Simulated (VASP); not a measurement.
# The band structure of TlCl

TlCl, cubic, space group Pm3̄m (No. 221), with a = 3.834 Å. The bands below were taken from an LDA calculation with spin–orbit coupling by VASP (8 × 8 × 8 k-points). Zero is the top of the valence band.

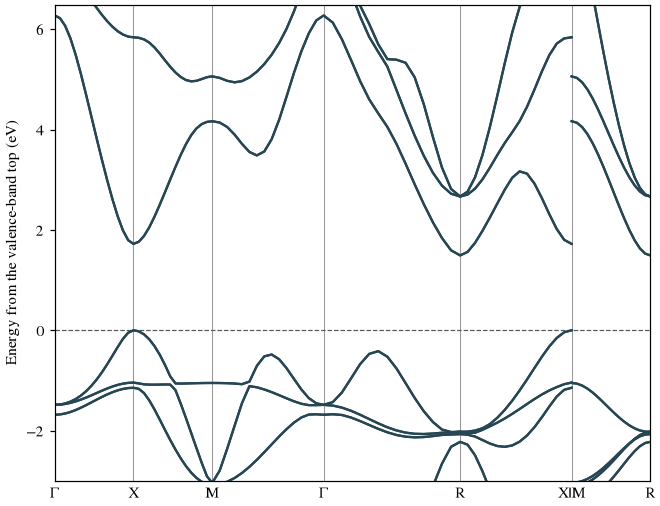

**Where on the path does the valence band peak?** At X.

**Where does the lowest empty state lie?** At R.

**Is the gap on this path direct, and how large is it?** Indirect, 1.49 eV; the smallest vertical gap is 1.72 eV.

Gaps from LDA tend to fall short of measured ones, often by a third or more.

Cost of the run (VASP, SCF and bands, LDA, spin-orbit, TlCl, 2 atoms, k-mesh 8×8×8, cutoff 400 eV): 26 s of wall time on 4 MPI ranks of Intel Xeon 6975P-C (Granite Rapids), shared host.
